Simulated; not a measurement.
# Bands of Li₂ZrN₂ along high-symmetry lines

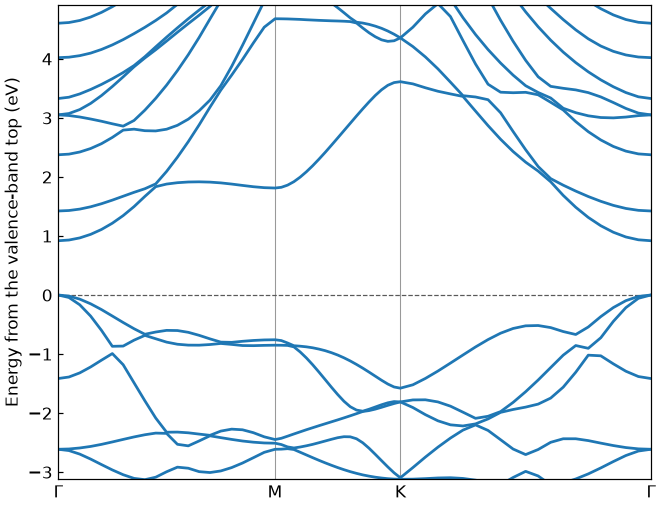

A single layer of Li₂ZrN₂ with an oblique cell, 4.2 Å from its lowest to its highest nuclei, a = 5.620 Å and b = 3.245 Å in the plane at 150.0°. The bands below were computed with PBE (a plane-wave cutoff of 420 eV and 16 × 16 × 1 k-points). Zero is the top of the valence band.

Both band edges lie at Γ on this path. The gap is 0.92 eV and direct on this path, to within 0.01 eV. Gaps from PBE tend to fall short of measured ones, often by a third or more.

Measured cost: 2.8 s on 4 threads of Intel Xeon Platinum 8375C at 2.90GHz (Ice Lake), shared host (SCF and bands, PBE, Li2ZrN2, 5 atoms, k-mesh 16×16×1, cutoff 420 eV).
